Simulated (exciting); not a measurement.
**Electron–core-hole interaction in the O K spectrum of Li2CO3**

How far do the exchange and direct terms reshape the O K edge of Li2CO3?

Calculated with exciting sodium; X-ray absorption, core-level Bethe-Salpeter equation, exchange and statically screened direct term, Tamm-Dancoff, all-electron LAPW+lo LDA.

**1. The starting structure**

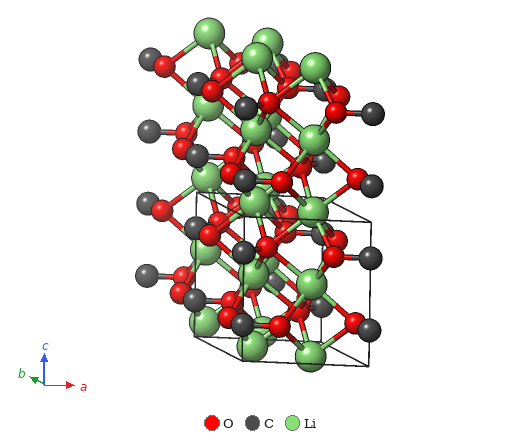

The starting structure, seen slightly off an axis (oxygen red, carbon dark grey, lithium green). 1×2×2 cells are drawn. Some periodic images of atoms are drawn too.

Coordinates:

```cif
data_structure
_symmetry_space_group_name_H-M 'P6_3/mcm'
_symmetry_Int_Tables_number 193
_cell_length_a 4.4568
_cell_length_b 4.4568
_cell_length_c 5.1254
_cell_angle_alpha 90.000
_cell_angle_beta 90.000
_cell_angle_gamma 120.000
_cell_volume 88.17
loop_
_atom_site_label
_atom_site_type_symbol
_atom_site_symmetry_multiplicity
_atom_site_Wyckoff_symbol
_atom_site_fract_x
_atom_site_fract_y
_atom_site_fract_z
_atom_site_occupancy
O1 O 6 g 0.00000 0.70890 0.75000 1
C1 C 2 a 0.00000 0.00000 0.75000 1
Li1 Li 4 d 0.33333 0.66667 0.50000 1
```

Differences between curves are given as r.m.s. difference over r.m.s. height.

**2. Ground state**

The species files are the program's own, with muffin-tin radii set in the input.

input.xml

```
<input>
  <title>Li2CO3</title>
  <structure speciespath="." autormt="false" epslat="1.0e-5">
    <crystal>
      <basevect>8.4221297381 0.0000000000 0.0000000000</basevect>
      <basevect>-4.2110648690 7.2937783071 0.0000000000</basevect>
      <basevect>0.0000000000 0.0000000000 9.6856022774</basevect>
    </crystal>
    <species speciesfile="O.xml" rmt="1.189">
      <atom coord="0.0000000000 0.7089000000 0.7500000000"/>
      <atom coord="0.7089000000 0.7089000000 0.2500000000"/>
      <atom coord="0.7089000000 0.0000000000 0.7500000000"/>
      <atom coord="0.0000000000 0.2911000000 0.2500000000"/>
      <atom coord="0.2911000000 0.2911000000 0.7500000000"/>
      <atom coord="0.2911000000 0.0000000000 0.2500000000"/>
    </species>
    <species speciesfile="C.xml" rmt="1.189">
      <atom coord="0.0000000000 0.0000000000 0.7500000000"/>
      <atom coord="0.0000000000 0.0000000000 0.2500000000"/>
    </species>
    <species speciesfile="Li.xml" rmt="1.724">
      <atom coord="0.3333333333 0.6666666667 0.5000000000"/>
      <atom coord="0.6666666667 0.3333333333 0.0000000000"/>
      <atom coord="0.6666666667 0.3333333333 0.5000000000"/>
      <atom coord="0.3333333333 0.6666666667 0.0000000000"/>
    </species>
  </structure>
  <groundstate do="fromscratch" xctype="LDA_PW" ngridk="4 4 3" rgkmax="6.5" gmaxvr="15" nempty="8" swidth="0.001" maxscl="100" epsengy="1e-5"/>
</input>
```

Launch:

```console
$ OMP_NUM_THREADS=1 mpirun -n 2 exciting
```

Output:

```text
EXCITING SODIUM started
********************************************************************************
* Ground-state run starting from atomic densities                              *
********************************************************************************
+ Starting initialization                                                      +
 Lattice vectors (cartesian) :
      8.4221297381      0.0000000000      0.0000000000
     -4.2110648690      7.2937783071      0.0000000000
      0.0000000000      0.0000000000      9.6856022774
 Reciprocal lattice vectors (cartesian) :
      0.7460328329      0.4307222569     -0.0000000000
      0.0000000000      0.8614445138      0.0000000000
      0.0000000000     -0.0000000000      0.6487139496
 Unit cell volume                           :     594.9782878577
 Brillouin zone volume                      :       0.4169063284
 Species :    1 (O)
     parameters loaded from                 :    O.xml
     name                                   :    oxygen
     nuclear charge                         :      -8.00000000
     electronic charge                      :       8.00000000
     atomic mass                            :   29165.12203000
     muffin-tin radius                      :       1.18900000
     # of radial points in muffin-tin       :     250
     atomic positions (lattice) :
       1 :   0.00000000  0.70890000  0.00000000
       2 :   0.70890000  0.70890000  0.50000000
       3 :   0.70890000  0.00000000  0.00000000
       4 :   0.00000000  0.29110000  0.50000000
       5 :   0.29110000  0.29110000  0.00000000
       6 :   0.29110000  0.00000000  0.50000000
 Species :    2 (C)
     parameters loaded from                 :    C.xml
     name                                   :    carbon
     nuclear charge                         :      -6.00000000
     electronic charge                      :       6.00000000
     atomic mass                            :   21894.16673000
     muffin-tin radius                      :       1.18900000
     # of radial points in muffin-tin       :     250
     atomic positions (lattice) :
       1 :   0.00000000  0.00000000  0.00000000
       2 :   0.00000000  0.00000000  0.50000000
 Species :    3 (Li)
     parameters loaded from                 :    Li.xml
     name                                   :    lithium
     nuclear charge                         :      -3.00000000
     electronic charge                      :       3.00000000
     atomic mass                            :   12652.66897000
     muffin-tin radius                      :       1.72400000
     # of radial points in muffin-tin       :     250
     atomic positions (lattice) :
       1 :   0.33333333  0.66666667  0.75000000
       2 :   0.66666667  0.33333333  0.25000000
       3 :   0.66666667  0.33333333  0.75000000
       4 :   0.33333333  0.66666667  0.25000000
 Total number of atoms per unit cell        :      12
 Spin treatment                             :    spin-unpolarised
 Number of Bravais lattice symmetries       :      24
 Number of crystal symmetries               :      24
 k-point grid                               :       4    4    3
 Total number of k-points                   :       8
 k-point set is reduced with crystal symmetries
 R^MT_min * |G+k|_max (rgkmax)              :       6.50000000
 Species with R^MT_min                      :       1 (O)
 Maximum |G+k| for APW functions            :       5.46677881
 Maximum |G| for potential and density      :      15.00000000
 G-vector grid sizes                        :      45    45    48
 Total number of G-vectors                  :   33881
 Maximum angular momentum used for
     APW functions                          :       8
     computing H and O matrix elements      :       8
     potential and density                  :       8
     inner part of muffin-tin               :       2
 Total nuclear charge                       :     -72.00000000
 Total electronic charge                    :      72.00000000
 Total core charge                          :      16.00000000
 Total valence charge                       :      56.00000000
 Number of empty states                     :       8
 Total number of valence states             :      37
 Maximum Hamiltonian size                   :    1696
 Maximum number of plane-waves              :    1656
 Total number of local-orbitals             :      40
 Exchange-correlation type                  :       3
     Perdew-Wang, Phys. Rev. B 45, 13244 (1992)
 Smearing scheme                            :    Gaussian
 Smearing width                             :       0.00100000
 Using multisecant Broyden potential mixing
+ Ending initialization                                                        +
********************************************************************************
* Groundstate module started                                                   *
********************************************************************************
 Output level for this task is set to normal
+ Self-consistent loop started                                                 +
 Density and potential initialised from atomic data
+ SCF iteration number :    1                                                  +
 Total energy                               :      -564.69367981
 _______________________________________________________________
 Fermi energy                               :         0.16935781
 Kinetic energy                             :       548.64823514
 Coulomb energy                             :     -1046.26384654
 Exchange energy                            :       -62.12553707
 Correlation energy                         :        -4.95253134
 DOS at Fermi energy (states/Ha/cell)       :         0.00000000
 Electron charges :
     core                                   :        16.00000000
     core leakage                           :         0.00163233
     valence                                :        56.00000000
     interstitial                           :        20.56543945
     charge in muffin-tin spheres :
                  atom     1     O          :         6.03232481
                  atom     2     O          :         6.03232481
                  atom     3     O          :         6.03232481
                  atom     4     O          :         6.03232481
                  atom     5     O          :         6.03232481
                  atom     6     O          :         6.03232481
                  atom     7     C          :         3.33019595
                  atom     8     C          :         3.33019595
                  atom     9    Li          :         2.14505495
                  atom    10    Li          :         2.14505495
                  atom    11    Li          :         2.14505495
                  atom    12    Li          :         2.14505495
     total charge in muffin-tins            :        51.43456055
     total charge                           :        72.00000000
 Estimated fundamental gap                  :         0.22997299
        valence-band maximum at    4      0.2500  0.2500  0.0000
     conduction-band minimum at    1      0.0000  0.0000  0.0000
[... further iterations ...]
| Convergence targets achieved. Performing final SCF iteration                 +
 Total energy                               :      -554.52953037
 _______________________________________________________________
 Fermi energy                               :         0.20264993
 Kinetic energy                             :       551.79815143
 Coulomb energy                             :     -1040.31762096
 Exchange energy                            :       -61.09830140
 Correlation energy                         :        -4.91175945
 DOS at Fermi energy (states/Ha/cell)       :         0.00000000
 Electron charges :
     core                                   :        16.00000000
     core leakage                           :         0.00161166
     valence                                :        56.00000000
     interstitial                           :        21.83657576
     charge in muffin-tin spheres :
                  atom     1     O          :         5.71869633
                  atom     2     O          :         5.71869633
                  atom     3     O          :         5.71869633
                  atom     4     O          :         5.71869633
                  atom     5     O          :         5.71869633
                  atom     6     O          :         5.71869633
                  atom     7     C          :         3.56942855
                  atom     8     C          :         3.56942855
                  atom     9    Li          :         2.17809729
                  atom    10    Li          :         2.17809729
                  atom    11    Li          :         2.17809729
                  atom    12    Li          :         2.17809729
     total charge in muffin-tins            :        50.16342424
     total charge                           :        72.00000000
 Estimated fundamental gap                  :         0.13178574
        valence-band maximum at    4      0.2500  0.2500  0.0000
     conduction-band minimum at    1      0.0000  0.0000  0.0000
+ Self-consistent loop stopped                                                 +
 STATE.OUT is written
********************************************************************************
* Groundstate module stopped                                                   *
********************************************************************************
 Total time spent (seconds)                 :       296.08
| EXCITING SODIUM stopped                                                      =
```

It took 5 min on 2 MPI ranks of Intel Xeon Platinum 8488C (Sapphire Rapids), shared host.

The mesh shows a gap of 3.59 eV. Core levels (Dirac, from the valence top):

```tsv
atom	level	energy (eV)
O	1s1/2	-500.7
C	1s1/2	-264.8
```

**3. A richer basis for the empty states**

Each species file gets more local orbitals, built from u and its energy derivative at 0.15 Ha and u at 0.9 Ha.

input.xml is that of step 2.

SPECIES.xml, added lines

```
<lo l="L">  <!-- L = 0, 1, 2 -->
  <wf matchingOrder="0" trialEnergy="0.1500" searchE="false"/>
  <wf matchingOrder="1" trialEnergy="0.1500" searchE="false"/>
  <wf matchingOrder="0" trialEnergy="0.9000" searchE="false"/>
</lo>
```

Launch:

```console
$ OMP_NUM_THREADS=1 mpirun -n 2 exciting
```

Output:

```text
EXCITING SODIUM started
********************************************************************************
* Ground-state run starting from atomic densities                              *
********************************************************************************
+ Starting initialization                                                      +
[... lattice and species ...]
 Spin treatment                             :    spin-unpolarised
 Number of Bravais lattice symmetries       :      24
[...]
valence-band maximum at    4      0.2500  0.2500  0.0000
     conduction-band minimum at    1      0.0000  0.0000  0.0000
+ Self-consistent loop stopped                                                 +
 STATE.OUT is written
********************************************************************************
* Groundstate module stopped                                                   *
********************************************************************************
 Total time spent (seconds)                 :       302.60
| EXCITING SODIUM stopped                                                      =
[key lines of the parts left out:]
Total energy                               :      -554.53179759
Fermi energy                               :         0.20286906
```

The job ended after 5.1 min (2 MPI ranks).

Against the first ground state the total energy moves by -5 meV an atom and the gap by 0.00 eV.

(Part 1 of 3 ends here.)

[Banner, clock and machine lines of the logs are left out without a mark of their own.]

[Logs are printed without paths, hosts, clocks, repeated set-up lines and the standing remarks that a program may print on its own settings, such as how far it seeks lower states.]

[Hosts, paths, dates, database ids (printed as entryN), source tags and the programs' standing remarks are cut or masked in the printed files.]
